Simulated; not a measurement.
# Magnetic order in a calculation of VClO

VClO (space group Pmmn, No. 59). Collinear spins, PBEsol+U. Red arrows stand for moments up, blue ones for moments down; the arrows' direction in space is only a way to draw them. Other atoms are drawn small. Thin lines mark a cell that repeats in the calculation.

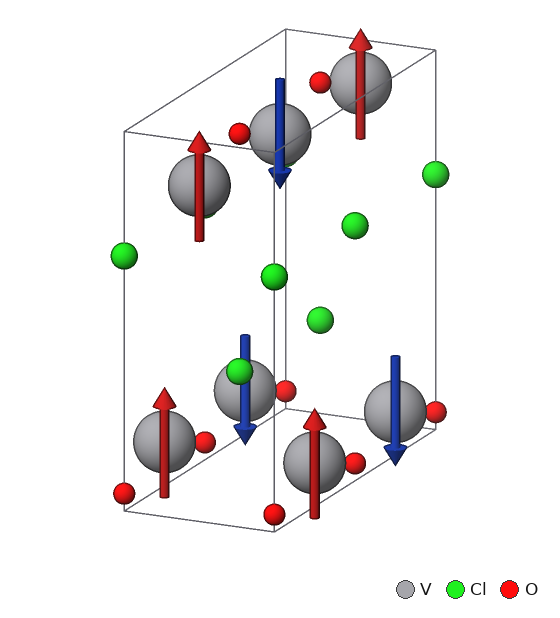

The V atoms carry 1.52 μB each, as the program attributes them to the atoms. Counted once each, as many moments point up as down, so the order is antiferromagnetic; the picture shows some atoms more than once. Seen from any one V atom, of the 4 V at 3.10 Å, 2 are parallel and 2 antiparallel; both V at 3.30 Å are parallel; both V at 3.78 Å are antiparallel. Whether this order is the lowest in energy takes runs of other orders to tell.

Run time: 13 s on 8 threads of Arm Neoverse V2, shared host (SCF, PBEsol+U, spin-polarised, VClO, 12 atoms, k-mesh 10×4×4, cutoff 420 eV).
